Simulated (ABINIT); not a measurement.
**C: geometry relaxation (part 1 of 3)**

C (P6₃/mmc, 4 atoms in the cell), computed with Kohn-Sham DFT of a periodic cell, LDA, PseudoDojo NC SR LDA v0.4.1 standard, no spin polarisation (ABINIT 10.8.3).

The structure derives from an entry of the Crystallography Open Database.

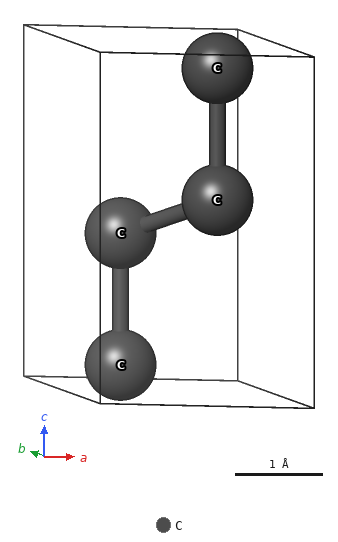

The structure as given in the input (ball-and-stick view of the cell of the calculation, seen slightly off an axis). An atom can appear more than once, as a periodic image.

**Input**
```
# Pseudopotentials
pp_dirpath "./"
pseudos "C.upf"

# Structure
acell 2.5221 2.5221 4.1186 Angstrom
rprim
     1.0000000000     0.0000000000     0.0000000000
    -0.5000000000     0.8660254038     0.0000000000
     0.0000000000     0.0000000000     1.0000000000
ntypat 1
znucl 6
natom 4
typat 1 1 1 1
chkprim 0
chksymtnons 0
tolsym 1.0e-6
xred
            2/3            1/3   0.9375000000
            1/3            2/3   0.4375000000
            2/3            1/3   0.5625000000
            1/3            2/3   0.0625000000

# Plane-wave basis
ecut 41.0
ecutsm 0.5

# k points
kptopt 1
ngkpt 9 9 5
nshiftk 1
shiftk 0.0 0.0 0.0

# Exchange and correlation
ixc 7

# Bands and occupations
nband 12
occopt 3
tsmear 0.00183747

# SCF cycle
nstep 80
tolvrs 1.0e-12

# Output
iomode 3
prteig 0
prtebands 0
prtwf 0
prtden 0

# Relaxation
ionmov 2
optcell 2
ntime 50
tolmxf 2.0e-5
dilatmx 1.08
```

Hardware: 4 threads of Arm Neoverse V1, 24 GiB of memory available, shared host.

Command:
```bash
mpirun --bind-to none -np 4 abinit run.abi > log 2>&1
```

**The program's output**
```
.Version 10.8.3 of ABINIT
 Symmetries : space group P6_3/m m c (#194); Bravais hP (primitive hexag.)
================================================================================
 Values of the parameters that define the memory need of the present run
     intxc =       0    ionmov =       2      iscf =       7    lmnmax =       4
     lnmax =       4     mgfft =      50  mpssoang =       2    mqgrid =    3001
     natom =       4  nloc_mem =       1    nspden =       1   nspinor =       1
    nsppol =       1      nsym =      24    n1xccc =    2501    ntypat =       1
    occopt =       3   xclevel =       1
       mpw =        2448          nfft =       45000          nkpt =          36
================================================================================
================================================================================

--------------------------------------------------------------------------------
------------- Echo of variables that govern the present computation ------------
--------------------------------------------------------------------------------
 -outvars: echo values of preprocessed input variables --------
            acell      4.7660782622E+00  4.7660782622E+00  7.7830260222E+00 Bohr
              amu      1.20110000E+01
          chkprim           0
      chksymtnons           0
          dilatmx      1.08000000E+00
             ecut      4.10000000E+01 Hartree
           ecutsm      5.00000000E-01 Hartree
           ionmov           2
              ixc           7
         kptrlatt        9    0    0      0    9    0      0    0    5
          kptrlen      3.89151301E+01
            natom           4
            nband          12
            ngfft          30      30      50
             nkpt          36
            nstep          80
             nsym          24
            ntime          50
           ntypat           1
           occopt           3
          optcell           2
           prtden           0
        prtebands           0
           prteig           0
            prtwf           0
            rprim      1.0000000000E+00  0.0000000000E+00  0.0000000000E+00
                      -5.0000000000E-01  8.6602540380E-01  0.0000000000E+00
                       0.0000000000E+00  0.0000000000E+00  1.0000000000E+00
          spgroup         194
           tolmxf      2.00000000E-05
           tolsym      1.00000000E-06
           tolvrs      1.00000000E-12
           tsmear      1.83747000E-03 Hartree
            typat      1  1  1  1
           xangst      1.2610500000E+00  7.2806755697E-01  3.8611875000E+00
                      -4.6668224840E-17  1.4561351139E+00  1.8018875000E+00
                       1.2610500000E+00  7.2806755697E-01  2.3167125000E+00
                      -4.6668224840E-17  1.4561351139E+00  2.5741250000E-01
            xcart      2.3830391311E+00  1.3758482838E+00  7.2965868958E+00
                      -8.8190163730E-17  2.7516965677E+00  3.4050738847E+00
                       2.3830391311E+00  1.3758482838E+00  4.3779521375E+00
                      -8.8190163730E-17  2.7516965677E+00  4.8643912639E-01
             xred      6.6666666667E-01  3.3333333333E-01  9.3750000000E-01
                       3.3333333333E-01  6.6666666667E-01  4.3750000000E-01
                       6.6666666667E-01  3.3333333333E-01  5.6250000000E-01
                       3.3333333333E-01  6.6666666667E-01  6.2500000000E-02
            znucl        6.00000

================================================================================

 chkinp: Checking input parameters for consistency.

================================================================================
== DATASET  1 ==================================================================

--- !DatasetInfo
iteration_state: {dtset: 1, }
dimensions: {natom: 4, nkpt: 36, mband: 12, nsppol: 1, nspinor: 1, nspden: 1, mpw: 2448, }
cutoff_energies: {ecut:  41.0, pawecutdg:  -1.0, }
electrons: {nelect:   1.60000000E+01, charge:   0.00000000E+00, occopt:   3.00000000E+00, tsmear:   1.83747000E-03, }
meta: {optdriver: 0, ionmov: 2, optcell: 2, iscf: 7, paral_kgb: 0, }
...

 Exchange-correlation functional for the present dataset will be:
  LDA: Perdew-Wang 92 LSD fit to Ceperley-Alder data - ixc=7
  J.P.Perdew and Y.Wang, PRB 45, 13244 (1992)

 Real(R)+Recip(G) space primitive vectors, cartesian coordinates (Bohr,Bohr^-1):
 R(1)=  4.7660783  0.0000000  0.0000000  G(1)=  0.2098161  0.1211374  0.0000000
 R(2)= -2.3830391  4.1275449  0.0000000  G(2)=  0.0000000  0.2422748  0.0000000
 R(3)=  0.0000000  0.0000000  7.7830260  G(3)=  0.0000000  0.0000000  0.1284847
 Unit cell volume ucvol=  1.5310926E+02 bohr^3
 Angles (23,13,12)=  9.00000000E+01  9.00000000E+01  1.20000000E+02 degrees

 getcut: wavevector=  0.0000  0.0000  0.0000  ngfft=  30  30  50
         ecut(hartree)=     47.822   => boxcut(ratio)=   2.02349

--- Pseudopotential description ------------------------------------------------
- pspini: atom type   1  psp file is ./C.upf
   6.00000   4.00000  180309                  znucl, zion, pspdat
12 -1012 1 -1 1234                            pspcod,pspxc,lmax,lloc,mmax
     nproj     2     2

   2.78465922E+02                                ecore*ucvol(ha*bohr**3)
--------------------------------------------------------------------------------

================================================================================

=== [ionmov= 2] Broyden-Fletcher-Goldfarb-Shanno method (forces)
================================================================================

--- Iteration: ( 1/50) Internal Cycle: (1/1)
--------------------------------------------------------------------------------

---SELF-CONSISTENT-FIELD CONVERGENCE--------------------------------------------

--- !BeginCycle
iteration_state: {dtset: 1, itime: 1, icycle: 1, }
solver: {iscf: 7, nstep: 80, nline: 4, wfoptalg: 0, }
tolerances: {tolvrs: 1.00E-12, }
...

     iter   Etot(hartree)      deltaE(h)  residm     vres2
 ETOT  1  -24.089789630777    -2.409E+01 9.996E-02 1.277E+02
 ETOT  2  -24.123669514797    -3.388E-02 8.445E-03 5.382E-01
 ETOT  3  -24.123732780532    -6.327E-05 6.205E-03 1.944E-02
 ETOT  4  -24.123734099610    -1.319E-06 5.515E-03 6.437E-05
 ETOT  5  -24.123734103244    -3.634E-09 5.975E-03 1.114E-07
 ETOT  6  -24.123734103258    -1.457E-11 9.888E-04 6.337E-10
 ETOT  7  -24.123734103258     3.091E-13 8.157E-04 1.430E-12
 ETOT  8  -24.123734103258    -6.750E-14 2.987E-04 8.832E-15

 At SCF step    8       vres2   =  8.83E-15 < tolvrs=  1.00E-12 =>converged.

 Cartesian components of stress tensor (hartree/bohr^3)
  sigma(1 1)=  6.05406454E-04  sigma(3 2)=  0.00000000E+00
  sigma(2 2)=  6.05406453E-04  sigma(3 1)=  0.00000000E+00
  sigma(3 3)= -2.51507479E-04  sigma(2 1)=  0.00000000E+00

--- !ResultsGS
iteration_state: {dtset: 1, itime: 1, icycle: 1, }
comment   : Summary of ground state results
lattice_vectors:
- [  4.7660783,   0.0000000,   0.0000000, ]
- [ -2.3830391,   4.1275449,   0.0000000, ]
- [  0.0000000,   0.0000000,   7.7830260, ]
lattice_lengths: [   4.76608,    4.76608,    7.78303, ]
lattice_angles: [ 90.000,  90.000, 120.000, ] # degrees, (23, 13, 12)
lattice_volume:   1.5310926E+02
convergence: {deltae: -6.750E-14, res2:  8.832E-15, residm:  2.987E-04, diffor: null, }
etotal    :  -2.41237341E+01
entropy   :   0.00000000E+00
fermie    :   4.37351832E-01
cartesian_stress_tensor: # hartree/bohr^3
- [  6.05406454E-04,   0.00000000E+00,   0.00000000E+00, ]
- [  0.00000000E+00,   6.05406453E-04,   0.00000000E+00, ]
- [  0.00000000E+00,   0.00000000E+00,  -2.51507479E-04, ]
pressure_GPa:  -9.4079E+00
xred      :
- [  6.6667E-01,   3.3333E-01,   9.3750E-01,  C]
- [  3.3333E-01,   6.6667E-01,   4.3750E-01,  C]
- [  6.6667E-01,   3.3333E-01,   5.6250E-01,  C]
- [  3.3333E-01,   6.6667E-01,   6.2500E-02,  C]
cartesian_forces: # hartree/bohr
- [ -2.82480173E-29,   4.89270012E-29,  -7.91997409E-04, ]
- [  8.47440519E-29,  -1.63090004E-29,  -7.91997409E-04, ]
- [ -2.82480173E-29,  -8.15450019E-29,   7.91997409E-04, ]
- [ -2.82480173E-29,   4.89270012E-29,   7.91997409E-04, ]
force_length_stats: {min:   7.91997409E-04, max:   7.91997409E-04, mean:   7.91997409E-04, }
...

 Integrated electronic density in atomic spheres:
 ------------------------------------------------
 Atom  Sphere_radius  Integrated_density
    1        2.00000          4.69414265
    2        2.00000          4.69414265
    3        2.00000          4.69414265
    4        2.00000          4.69414265

---OUTPUT-----------------------------------------------------------------------

 Cartesian coordinates (xcart) [bohr]
  2.38303913107601E+00  1.37584828384087E+00  7.29658689577855E+00
 -8.81901637301104E-17  2.75169656768174E+00  3.40507388469666E+00
  2.38303913107601E+00  1.37584828384087E+00  4.37795213746713E+00
 -8.81901637301104E-17  2.75169656768174E+00  4.86439126385237E-01
 Reduced coordinates (xred)
  6.66666666666667E-01  3.33333333333333E-01  9.37500000000000E-01
  3.33333333333333E-01  6.66666666666667E-01  4.37500000000000E-01
  6.66666666666667E-01  3.33333333333333E-01  5.62500000000000E-01
  3.33333333333333E-01  6.66666666666667E-01  6.25000000000000E-02
 Cartesian forces (fcart) [Ha/bohr]; max,rms= 7.91997E-04 4.57260E-04 (free atoms)
 -2.82480172906202E-29  4.89270011595592E-29 -7.91997409469116E-04
  8.47440518718606E-29 -1.63090003865197E-29 -7.91997409469116E-04
 -2.82480172906202E-29 -8.15450019325987E-29  7.91997409469116E-04
 -2.82480172906202E-29  4.89270011595592E-29  7.91997409469116E-04
 Gradient of E wrt nuclear positions in reduced coordinates (gred)
  1.34632261157719E-28 -2.69264522315439E-28  6.16413644738444E-03
 -4.03896783473158E-28  2.69264522315439E-28  6.16413644738444E-03
  1.34632261157719E-28  2.69264522315439E-28 -6.16413644738444E-03
  1.34632261157719E-28 -2.69264522315439E-28 -6.16413644738444E-03
 Scale of Primitive Cell (acell) [bohr]
  4.76607826215202E+00  4.76607826215202E+00  7.78302602216379E+00
 Real space primitive translations (rprimd) [bohr]
  4.76607826215202E+00  0.00000000000000E+00  0.00000000000000E+00
 -2.38303913107601E+00  4.12754485152260E+00  0.00000000000000E+00
  0.00000000000000E+00  0.00000000000000E+00  7.78302602216379E+00
 Unitary Cell Volume (ucvol) [Bohr^3]=  1.53109258467393E+02
 Angles (23,13,12)= [degrees]
  9.00000000000000E+01  9.00000000000000E+01  1.19999999999554E+02
 Lengths [Bohr]
  4.76607826215202E+00  4.76607826221625E+00  7.78302602216379E+00
 Stress tensor in cartesian coordinates (strten) [Ha/bohr^3]
  6.05406453676519E-04  0.00000000000000E+00  0.00000000000000E+00
  0.00000000000000E+00  6.05406453227869E-04  0.00000000000000E+00
  0.00000000000000E+00  0.00000000000000E+00 -2.51507479229422E-04
 Total energy (etotal) [Ha]= -2.41237341032582E+01

--- Iteration: ( 2/50) Internal Cycle: (1/1)
--------------------------------------------------------------------------------

---SELF-CONSISTENT-FIELD CONVERGENCE--------------------------------------------

--- !BeginCycle
iteration_state: {dtset: 1, itime: 2, icycle: 1, }
solver: {iscf: 7, nstep: 80, nline: 4, wfoptalg: 0, }
tolerances: {tolvrs: 1.00E-12, }
...

     iter   Etot(hartree)      deltaE(h)  residm     vres2
 ETOT  1  -24.124277776215    -2.412E+01 8.268E-03 5.659E+00
 ETOT  2  -24.124974471975    -6.967E-04 9.089E-04 2.539E-02
 ETOT  3  -24.124977341571    -2.870E-06 7.340E-04 9.115E-04
 ETOT  4  -24.124977409161    -6.759E-08 7.504E-04 2.184E-06
 ETOT  5  -24.124977409278    -1.172E-10 3.276E-04 1.003E-08
 ETOT  6  -24.124977409279    -8.136E-13 5.124E-04 9.694E-11
 ETOT  7  -24.124977409279    -1.172E-13 1.411E-04 4.306E-13

 At SCF step    7       vres2   =  4.31E-13 < tolvrs=  1.00E-12 =>converged.

 Cartesian components of stress tensor (hartree/bohr^3)
  sigma(1 1)= -2.16370872E-04  sigma(3 2)=  0.00000000E+00
  sigma(2 2)= -2.16370872E-04  sigma(3 1)=  0.00000000E+00
  sigma(3 3)=  7.55573722E-05  sigma(2 1)=  0.00000000E+00

--- !ResultsGS
iteration_state: {dtset: 1, itime: 2, icycle: 1, }
comment   : Summary of ground state results
lattice_vectors:
- [  4.6795158,   0.0000000,   0.0000000, ]
- [ -2.3397579,   4.0525796,   0.0000000, ]
- [  0.0000000,   0.0000000,   7.8417507, ]
lattice_lengths: [   4.67952,    4.67952,    7.84175, ]
lattice_angles: [ 90.000,  90.000, 120.000, ] # degrees, (23, 13, 12)
lattice_volume:   1.4871183E+02
convergence: {deltae: -1.172E-13, res2:  4.306E-13, residm:  1.411E-04, diffor: null, }
etotal    :  -2.41249774E+01
entropy   :   0.00000000E+00
fermie    :   4.46451358E-01
cartesian_stress_tensor: # hartree/bohr^3
- [ -2.16370872E-04,   0.00000000E+00,   0.00000000E+00, ]
- [  0.00000000E+00,  -2.16370872E-04,   0.00000000E+00, ]
- [  0.00000000E+00,   0.00000000E+00,   7.55573722E-05, ]
pressure_GPa:   3.5029E+00
xred      :
- [  6.6667E-01,   3.3333E-01,   9.3740E-01,  C]
- [  3.3333E-01,   6.6667E-01,   4.3740E-01,  C]
- [  6.6667E-01,   3.3333E-01,   5.6260E-01,  C]
- [  3.3333E-01,   6.6667E-01,   6.2602E-02,  C]
cartesian_forces: # hartree/bohr
- [  1.15082215E-28,   1.99328243E-28,  -1.90477296E-03, ]
- [ -1.15082215E-28,  -6.64427476E-29,  -1.90477296E-03, ]
- [  2.30164429E-28,  -1.32885495E-28,   1.90477296E-03, ]
- [ -2.30164429E-28,   0.00000000E+00,   1.90477296E-03, ]
force_length_stats: {min:   1.90477296E-03, max:   1.90477296E-03, mean:   1.90477296E-03, }
...

 Integrated electronic density in atomic spheres:
 ------------------------------------------------
 Atom  Sphere_radius  Integrated_density
    1        2.00000          4.77664191
    2        2.00000          4.77664191
    3        2.00000          4.77664191
    4        2.00000          4.77664191

---OUTPUT-----------------------------------------------------------------------
```
